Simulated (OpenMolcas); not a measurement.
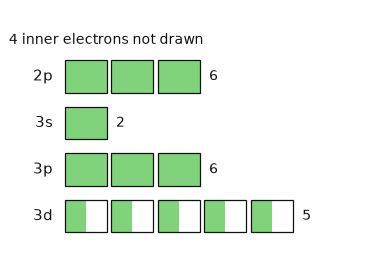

*The outer shells of the leading configuration of the lowest level: a box for each of the 2l + 1 orbitals, shaded by the share of the shell that is filled, with the electron count at the right.*

Mn²⁺: multiconfigurational calculation

Mn²⁺, among 6 point charges of −2 e at 2.17 Å, octahedron (Oh), whose field is part of the energies. Computed at this level: state-averaged SS-CASPT2, IPEA shift 0.25, imaginary shift 0.1 hartree, closed shells 3s 3p correlated, active space 5 electrons in the shell 3d, basis ANO-RCC-VTZP, DKH2 scalar Hamiltonian, spin-orbit coupling by RASSI with atomic mean-field integrals (OpenMolcas).

### Summary

- outcome: converged; degenerate states are split by up to 301 cm⁻¹
- energy of the lowest spin-free term: −1162.88530 hartree
- energy of the lowest spin-orbit level: −1162.88538 hartree
- CASPT2 correlation energy: −0.4209 hartree
- largest spread among components of a term: 300.9 cm⁻¹
- lowest reference weight: 0.923
- hardware: 1 thread of AMD EPYC (Zen 4), 64 GiB of memory available, shared host
- wall time: 14 s

### Remarks

The components of ⁴T1, which symmetry makes degenerate, are split by 301 cm⁻¹ in CASPT2, and those of 8 more by over 50 cm⁻¹. This is an artefact; the levels of such states rest on averages and are uncertain by about as much. Caveats: point charges lack covalency, field too small at true ligand charges; small active space favours high spin, ground spin may be wrong.

### Input file
```
&GATEWAY
Coord
1

Mn 0.0 0.0 0.0
Basis=ANO-RCC-VTZP
Group=XYZ
NoMove
AngMom=0.0 0.0 0.0
AMFI
XField
3 Angstrom 0
2.170000 0.000000 0.000000 -2.000000
0.000000 2.170000 0.000000 -2.000000
0.000000 0.000000 2.170000 -2.000000
&SEWARD
&RASSCF
FileOrb=start.orb
Symmetry=1
Spin=6
nActEl=5 0 0
Inactive=3 6
Ras2=5 0
CIRoot=1 1 1
SDav=1
CIMx=300
Iter=120 100
PrWF=0.3
OrbListing=Nothing
MaxOrb=0
>>> COPY $Project.JobIph JOB001
&RASSCF
FileOrb=start.orb
Symmetry=1
Spin=4
nActEl=5 0 0
Inactive=3 6
Ras2=5 0
CIRoot=24 24 1
SDav=24
CIMx=300
Iter=120 100
PrWF=0.3
OrbListing=Nothing
MaxOrb=0
>>> COPY $Project.JobIph JOB002
&RASSCF
FileOrb=start.orb
Symmetry=1
Spin=2
nActEl=5 0 0
Inactive=3 6
Ras2=5 0
CIRoot=75 75 1
SDav=75
CIMx=300
Iter=120 100
PrWF=0.3
OrbListing=Nothing
MaxOrb=0
>>> COPY $Project.JobIph JOB003
&RASSI
NrOfJobIphs=3 1 24 75
1
1 2 3 4 5 6 7 8 9 10 11 12 13 14 15 16 17 18 19 20 21 22 23 24
1 2 3 4 5 6 7 8 9 10 11 12 13 14 15 16 17 18 19 20 21 22 23 24 25 26 27
28 29 30 31 32 33 34 35 36 37 38 39 40 41 42 43 44 45 46 47 48 49 50 51
52 53 54 55 56 57 58 59 60 61 62 63 64 65 66 67 68 69 70 71 72 73 74 75
IphNames
JOB001
JOB002
JOB003
EJob
SpinOrbit
DIPRint=1.0
SOCoupling=1000.0
Subsets=2
Property=9
'ANGMOM' 1 'ANGMOM' 2 'ANGMOM' 3 'MLTPL  1' 1 'MLTPL  1' 2 'MLTPL  1' 3
'AMFI' 1 'AMFI' 2 'AMFI' 3
SOProperty=3
'ANGMOM' 1 'ANGMOM' 2 'ANGMOM' 3
>>> COPY JOB001 $Project.JobIph
&CASPT2
Multistate=1 1
Frozen=2 3
IPEA=0.25
Imaginary=0.1
MaxIter=60
WThr=0.0 0.3 0.05
PrWF=0.5
NoMix
>>> COPY JOB002 $Project.JobIph
&CASPT2
Multistate=24 1 2 3 4 5 6 7 8 9 10 11 12 13 14 15 16 17 18 19 20 21 22
23 24
NoMult
Frozen=2 3
IPEA=0.25
Imaginary=0.1
MaxIter=60
WThr=0.0 0.3 0.05
PrWF=0.5
NoMix
>>> COPY JOB003 $Project.JobIph
&CASPT2
Multistate=75 1 2 3 4 5 6 7 8 9 10 11 12 13 14 15 16 17 18 19 20 21 22
23 24 25 26 27 28 29 30 31 32 33 34 35 36 37 38 39 40 41 42 43 44 45 46
47 48 49 50 51 52 53 54 55 56 57 58 59 60 61 62 63 64 65 66 67 68 69 70
71 72 73 74 75
NoMult
Frozen=2 3
IPEA=0.25
Imaginary=0.1
MaxIter=60
WThr=0.0 0.3 0.05
PrWF=0.5
NoMix
```

The file start.orb holds starting orbitals from an earlier step. A driver script formed the levels outside the program, from RASSI's spin-orbit matrix and the CASPT2 energies (for multi-state variants, the effective Hamiltonian), averaged over the components of each term or state. The log and the time are those of the CASPT2 step.

Run as:
```bash
OMP_NUM_THREADS=1 MOLCAS_MEM=1689 MOLCAS_PROJECT=a pymolcas a.inp > a.log  # once for each step of the input, in one work folder
```

### Log (extracts)
```
--- CASPT2 ---
Orbital specifications:
      -----------------------

      Symmetry species                           1   2
                                                ag  au
      Frozen orbitals                            2   3
      Inactive orbitals                          1   3
      Active orbitals                            5   0
      Secondary orbitals                        22  23
      Deleted orbitals                           0   0
      Number of basis functions                 30  29
Type of calculation                        SS-CASPT2
      Fock operator                              state-specific
      IPEA shift                                 0.25
      Real shift                                 0.00
      Imaginary shift                            0.10
      The input orbitals will be transformed to quasi-canonical
Reference energy:       -1162.4643784366
      E2 (Non-variational):      -0.4207483619
      Shift correction:          -0.0001723397
      E2 (Variational):          -0.4209207015
      Total energy:           -1162.8852991381
      Residual norm:              0.0000006365
      Reference weight:           0.94277
      Contributions to the CASPT2 correlation energy
      Active & Virtual Only:         -0.0801760242
      One Inactive Excited:          -0.2171454176
      Two Inactive Excited:          -0.1234269201
::    CASPT2 Root  1     Total energy:  -1162.88529914
--- CASPT2 ---
Orbital specifications:
      -----------------------

      Symmetry species                           1   2
                                                ag  au
      Frozen orbitals                            2   3
      Inactive orbitals                          1   3
      Active orbitals                            5   0
      Secondary orbitals                        22  23
      Deleted orbitals                           0   0
      Number of basis functions                 30  29
Type of calculation                        SS-CASPT2
      Fock operator                              state-specific
      IPEA shift                                 0.25
      Real shift                                 0.00
      Imaginary shift                            0.10
      The input orbitals will be transformed to quasi-canonical
Reference energy:       -1162.3270088297
      E2 (Non-variational):      -0.4417116178
      Shift correction:          -0.0002900751
      E2 (Variational):          -0.4420016929
      Total energy:           -1162.7690105226
      Residual norm:              0.0000008411
      Reference weight:           0.93525
      Contributions to the CASPT2 correlation energy
      Active & Virtual Only:         -0.0949146330
      One Inactive Excited:          -0.2200982057
      Two Inactive Excited:          -0.1266987790
Reference energy:       -1162.3270088297
      E2 (Non-variational):      -0.4420427750
      Shift correction:          -0.0002843676
      E2 (Variational):          -0.4423271426
      Total energy:           -1162.7693359722
      Residual norm:              0.0000009309
      Reference weight:           0.93526
      Contributions to the CASPT2 correlation energy
      Active & Virtual Only:         -0.0950239924
      One Inactive Excited:          -0.2202596395
      Two Inactive Excited:          -0.1267591431
::    CASPT2 Root  1     Total energy:  -1162.76901052
::    CASPT2 Root  2     Total energy:  -1162.76933597
::    CASPT2 Root  3     Total energy:  -1162.76848568
::    CASPT2 Root  4     Total energy:  -1162.76351449
::    CASPT2 Root  5     Total energy:  -1162.76352415
::    CASPT2 Root  6     Total energy:  -1162.76348232
::    CASPT2 Root  7     Total energy:  -1162.76044634
::    CASPT2 Root  8     Total energy:  -1162.76029008
::    CASPT2 Root  9     Total energy:  -1162.75817023
::    CASPT2 Root 10     Total energy:  -1162.73104956
::    CASPT2 Root 11     Total energy:  -1162.72975909
::    CASPT2 Root 12     Total energy:  -1162.73113003
::    CASPT2 Root 13     Total energy:  -1162.73944926
::    CASPT2 Root 14     Total energy:  -1162.73946273
::    CASPT2 Root 15     Total energy:  -1162.73938808
::    CASPT2 Root 16     Total energy:  -1162.73349506
::    CASPT2 Root 17     Total energy:  -1162.73350508
::    CASPT2 Root 18     Total energy:  -1162.68270686
::    CASPT2 Root 19     Total energy:  -1162.68324545
::    CASPT2 Root 20     Total energy:  -1162.68254263
::    CASPT2 Root 21     Total energy:  -1162.67015459
::    CASPT2 Root 22     Total energy:  -1162.67019035
::    CASPT2 Root 23     Total energy:  -1162.67019034
::    CASPT2 Root 24     Total energy:  -1162.67423660
--- CASPT2 ---
Orbital specifications:
      -----------------------

      Symmetry species                           1   2
                                                ag  au
      Frozen orbitals                            2   3
      Inactive orbitals                          1   3
      Active orbitals                            5   0
      Secondary orbitals                        22  23
      Deleted orbitals                           0   0
      Number of basis functions                 30  29
Type of calculation                        SS-CASPT2
      Fock operator                              state-specific
      IPEA shift                                 0.25
      Real shift                                 0.00
      Imaginary shift                            0.10
      The input orbitals will be transformed to quasi-canonical
Reference energy:       -1162.2681284580
      E2 (Non-variational):      -0.4482822837
      Shift correction:          -0.0005560111
      E2 (Variational):          -0.4488382948
      Total energy:           -1162.7169667528
      Residual norm:              0.0000008196
      Reference weight:           0.92878
      Contributions to the CASPT2 correlation energy
      Active & Virtual Only:         -0.0990348342
      One Inactive Excited:          -0.2266950483
      Two Inactive Excited:          -0.1225524012
Reference energy:       -1162.2681284580
      E2 (Non-variational):      -0.4483705844
      Shift correction:          -0.0005489186
      E2 (Variational):          -0.4489195030
      Total energy:           -1162.7170479609
      Residual norm:              0.0000008241
      Reference weight:           0.92877
      Contributions to the CASPT2 correlation energy
      Active & Virtual Only:         -0.0990807835
      One Inactive Excited:          -0.2267218478
      Two Inactive Excited:          -0.1225679530
::    CASPT2 Root  1     Total energy:  -1162.71696675
::    CASPT2 Root  2     Total energy:  -1162.71704796
::    CASPT2 Root  3     Total energy:  -1162.71736863
::    CASPT2 Root  4     Total energy:  -1162.71291372
::    CASPT2 Root  5     Total energy:  -1162.70952299
::    CASPT2 Root  6     Total energy:  -1162.70951172
::    CASPT2 Root  7     Total energy:  -1162.70951620
::    CASPT2 Root  8     Total energy:  -1162.71067323
::    CASPT2 Root  9     Total energy:  -1162.71068043
::    CASPT2 Root 10     Total energy:  -1162.71080214
::    CASPT2 Root 11     Total energy:  -1162.70639279
::    CASPT2 Root 12     Total energy:  -1162.70639809
::    CASPT2 Root 13     Total energy:  -1162.70173509
::    CASPT2 Root 14     Total energy:  -1162.70022795
::    CASPT2 Root 15     Total energy:  -1162.70040298
::    CASPT2 Root 16     Total energy:  -1162.70023978
::    CASPT2 Root 17     Total energy:  -1162.69563836
::    CASPT2 Root 18     Total energy:  -1162.69561856
::    CASPT2 Root 19     Total energy:  -1162.68768355
::    CASPT2 Root 20     Total energy:  -1162.68783712
::    CASPT2 Root 21     Total energy:  -1162.68783171
::    CASPT2 Root 22     Total energy:  -1162.67427797
::    CASPT2 Root 23     Total energy:  -1162.67787011
::    CASPT2 Root 24     Total energy:  -1162.67784673
::    CASPT2 Root 25     Total energy:  -1162.67747641
::    CASPT2 Root 26     Total energy:  -1162.66921900
::    CASPT2 Root 27     Total energy:  -1162.66919507
::    CASPT2 Root 28     Total energy:  -1162.66925988
::    CASPT2 Root 29     Total energy:  -1162.66521164
::    CASPT2 Root 30     Total energy:  -1162.66545932
```

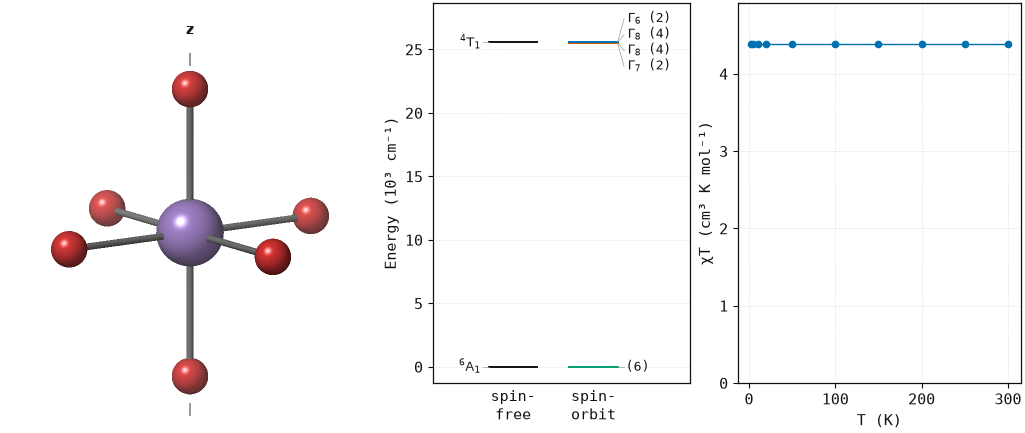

*Mn²⁺ (3d⁵) among 6 point charges of −2 e at 2.17 Å, arranged as: octahedron (Oh), with its levels and susceptibility. Labels give the representation in O, Td, D4 or D3 as the site allows (double group for half-integer spin) where it could be assigned and, in brackets, the degeneracy; spin-free states, where drawn, share the zero of the spin-orbit levels. Powder susceptibility by Van Vleck's formula.*

The ground level is 6-fold degenerate, 100 % from states of spin multiplicity 6. The next level lies at 25,500 cm⁻¹ (Γ₇). The lowest spin-free state is ⁶A₁, from the free-ion S term. χT is 4.39 cm³ K mol⁻¹ at 2 K and 4.39 at 300 K, an effective moment of 5.92 μB.
